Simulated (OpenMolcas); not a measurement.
# Ni²⁺: multiconfigurational calculation

Ni²⁺, among 5 point charges of −1.5 e at 1.86 Å, square pyramid (C4v), axial distortion 1.13, whose field is part of the energies. Computed at this level: state-averaged SS-CASPT2, IPEA shift 0.25, imaginary shift 0.1 hartree, closed shells 3s 3p correlated, active space 8 electrons in the shell 3d, basis ANO-RCC-VDZP, DKH2 scalar Hamiltonian, spin-orbit coupling by RASSI with atomic mean-field integrals (OpenMolcas).

## The program's output (extracts)
```
--- CASPT2 ---
Orbital specifications:
      -----------------------

      Symmetry species                           1
                                                 a
      Frozen orbitals                            5
      Inactive orbitals                          4
      Active orbitals                            5
      Secondary orbitals                        20
      Deleted orbitals                           0
      Number of basis functions                 34
Type of calculation                        SS-CASPT2
      Fock operator                              state-specific
      IPEA shift                                 0.25
      Real shift                                 0.00
      Imaginary shift                            0.10
      The input orbitals will be transformed to quasi-canonical
Reference energy:       -1522.3973731939
      E2 (Non-variational):      -0.4789191635
      Shift correction:          -0.0001655206
      E2 (Variational):          -0.4790846840
      Total energy:           -1522.8764578779
      Residual norm:              0.0000001757
      Reference weight:           0.92864
      Contributions to the CASPT2 correlation energy
      Active & Virtual Only:         -0.2427682135
      One Inactive Excited:          -0.1813407035
      Two Inactive Excited:          -0.0548102464
Reference energy:       -1522.3973731939
      E2 (Non-variational):      -0.4789191644
      Shift correction:          -0.0001655205
      E2 (Variational):          -0.4790846849
      Total energy:           -1522.8764578788
      Residual norm:              0.0000001757
      Reference weight:           0.92864
      Contributions to the CASPT2 correlation energy
      Active & Virtual Only:         -0.2427682144
      One Inactive Excited:          -0.1813407036
      Two Inactive Excited:          -0.0548102464
::    CASPT2 Root  1     Total energy:  -1522.87645788
::    CASPT2 Root  2     Total energy:  -1522.87645788
::    CASPT2 Root  3     Total energy:  -1522.86503061
::    CASPT2 Root  4     Total energy:  -1522.86784486
::    CASPT2 Root  5     Total energy:  -1522.84876977
::    CASPT2 Root  6     Total energy:  -1522.84876981
::    CASPT2 Root  7     Total energy:  -1522.84172547
::    CASPT2 Root  8     Total energy:  -1522.79923916
::    CASPT2 Root  9     Total energy:  -1522.75662382
::    CASPT2 Root 10     Total energy:  -1522.75662383
--- CASPT2 ---
Orbital specifications:
      -----------------------

      Symmetry species                           1
                                                 a
      Frozen orbitals                            5
      Inactive orbitals                          4
      Active orbitals                            5
      Secondary orbitals                        20
      Deleted orbitals                           0
      Number of basis functions                 34
Type of calculation                        SS-CASPT2
      Fock operator                              state-specific
      IPEA shift                                 0.25
      Real shift                                 0.00
      Imaginary shift                            0.10
      The input orbitals will be transformed to quasi-canonical
Reference energy:       -1522.3364150755
      E2 (Non-variational):      -0.4885006341
      Shift correction:          -0.0001706460
      E2 (Variational):          -0.4886712801
      Total energy:           -1522.8250863555
      Residual norm:              0.0000001734
      Reference weight:           0.92739
      Contributions to the CASPT2 correlation energy
      Active & Virtual Only:         -0.2479404207
      One Inactive Excited:          -0.1810124077
      Two Inactive Excited:          -0.0595478057
Reference energy:       -1522.3187629730
      E2 (Non-variational):      -0.4927868352
      Shift correction:          -0.0001833055
      E2 (Variational):          -0.4929701407
      Total energy:           -1522.8117331137
      Residual norm:              0.0000005585
      Reference weight:           0.92575
      Contributions to the CASPT2 correlation energy
      Active & Virtual Only:         -0.2484427507
      One Inactive Excited:          -0.1828605012
      Two Inactive Excited:          -0.0614835834
::    CASPT2 Root  1     Total energy:  -1522.82508636
::    CASPT2 Root  2     Total energy:  -1522.81173311
::    CASPT2 Root  3     Total energy:  -1522.81173314
::    CASPT2 Root  4     Total energy:  -1522.79695411
::    CASPT2 Root  5     Total energy:  -1522.80006914
::    CASPT2 Root  6     Total energy:  -1522.78444147
::    CASPT2 Root  7     Total energy:  -1522.78173913
::    CASPT2 Root  8     Total energy:  -1522.76492542
::    CASPT2 Root  9     Total energy:  -1522.76492542
::    CASPT2 Root 10     Total energy:  -1522.73784184
::    CASPT2 Root 11     Total energy:  -1522.73560954
::    CASPT2 Root 12     Total energy:  -1522.71862345
::    CASPT2 Root 13     Total energy:  -1522.71862344
::    CASPT2 Root 14     Total energy:  -1522.71351852
::    CASPT2 Root 15     Total energy:  -1522.61648239
```

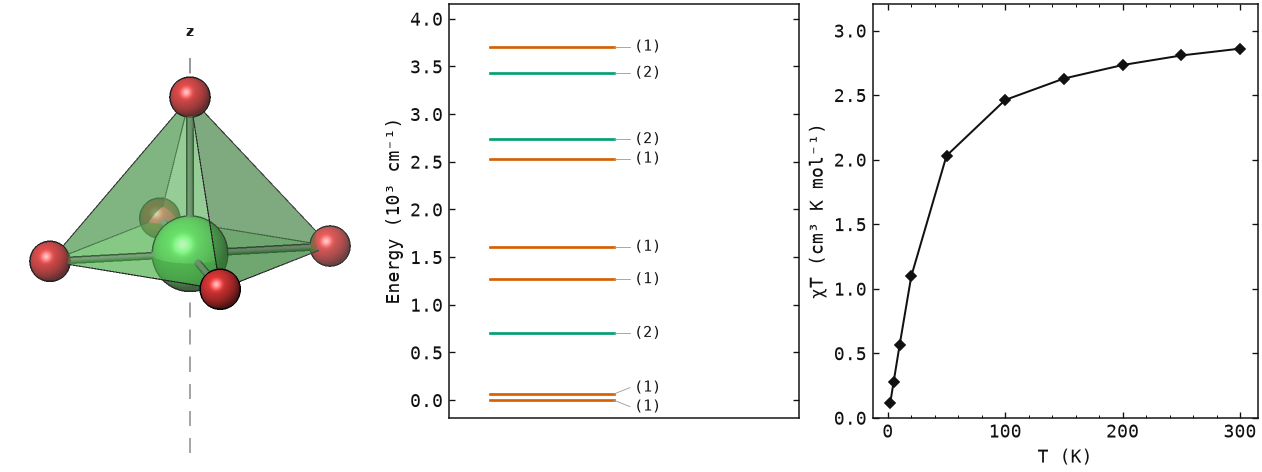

Figure 1. Ni²⁺ (3d⁸) among 5 point charges of −1.5 e at 1.86 Å, arranged as: square pyramid (C4v), axial distortion 1.13, with its levels and susceptibility. Labels give the representation in O, Td, D4 or D3 as the site allows (double group for half-integer spin) where it could be assigned and, in brackets, the degeneracy; spin-free states, where drawn, share the zero of the spin-orbit levels. Powder susceptibility by Van Vleck's formula. The ground level is non-degenerate, 100 % from states of spin multiplicity 3. The next level lies at 62 cm⁻¹. χT is 0.112 cm³ K mol⁻¹ at 2 K and 2.86 at 300 K, an effective moment of 4.78 μB.

## Input file
```
&GATEWAY
Coord
1

Ni 0.0 0.0 0.0
Basis=ANO-RCC-VDZP
Group=NoSym
NoMove
AngMom=0.0 0.0 0.0
AMFI
XField
5 Angstrom 0
1.860000 0.000000 0.000000 -1.500000
0.000000 1.860000 0.000000 -1.500000
-1.860000 0.000000 0.000000 -1.500000
0.000000 -1.860000 0.000000 -1.500000
0.000000 0.000000 2.101800 -1.500000
&SEWARD
&RASSCF
FileOrb=start.orb
Symmetry=1
Spin=3
nActEl=8 0 0
Inactive=9
Ras2=5
CIRoot=10 10 1
SDav=10
CIMx=300
Iter=120 100
PrWF=0.3
OrbListing=Nothing
MaxOrb=0
>>> COPY $Project.JobIph JOB001
&RASSCF
FileOrb=start.orb
Symmetry=1
Spin=1
nActEl=8 0 0
Inactive=9
Ras2=5
CIRoot=15 15 1
SDav=15
CIMx=300
Iter=120 100
PrWF=0.3
OrbListing=Nothing
MaxOrb=0
>>> COPY $Project.JobIph JOB002
&RASSI
NrOfJobIphs=2 10 15
1 2 3 4 5 6 7 8 9 10
1 2 3 4 5 6 7 8 9 10 11 12 13 14 15
IphNames
JOB001
JOB002
EJob
SpinOrbit
DIPRint=1.0
SOCoupling=1000.0
Subsets=2
Property=9
'ANGMOM' 1 'ANGMOM' 2 'ANGMOM' 3 'MLTPL  1' 1 'MLTPL  1' 2 'MLTPL  1' 3
'AMFI' 1 'AMFI' 2 'AMFI' 3
SOProperty=3
'ANGMOM' 1 'ANGMOM' 2 'ANGMOM' 3
>>> COPY JOB001 $Project.JobIph
&CASPT2
Multistate=10 1 2 3 4 5 6 7 8 9 10
NoMult
Frozen=5
IPEA=0.25
Imaginary=0.1
MaxIter=60
WThr=0.0 0.3 0.05
PrWF=0.5
NoMix
>>> COPY JOB002 $Project.JobIph
&CASPT2
Multistate=15 1 2 3 4 5 6 7 8 9 10 11 12 13 14 15
NoMult
Frozen=5
IPEA=0.25
Imaginary=0.1
MaxIter=60
WThr=0.0 0.3 0.05
PrWF=0.5
NoMix
```

The file start.orb holds starting orbitals from an earlier step. A driver script formed the levels outside the program, from RASSI's spin-orbit matrix and the CASPT2 energies (for multi-state variants, the effective Hamiltonian), averaged over the components of each term or state. The log and the time are those of the CASPT2 step.

Run as:
```bash
OMP_NUM_THREADS=1 MOLCAS_MEM=1689 MOLCAS_PROJECT=a pymolcas a.inp > a.log  # once for each step of the input, in one work folder
```

## Results in brief

| quantity | value |
| --- | --- |
| outcome | converged |
| energy of the lowest spin-free term | −1522.87646 hartree |
| energy of the lowest spin-orbit level | −1522.88063 hartree |
| CASPT2 correlation energy | −0.4791 hartree |
| largest spread among components of a term | 0.0 cm⁻¹ |
| lowest reference weight | 0.921 |
| hardware | 1 CPU thread, shared host |
| wall time | 2.1 s |

## Remarks

Caveats: point charges lack covalency, field too small at true ligand charges.
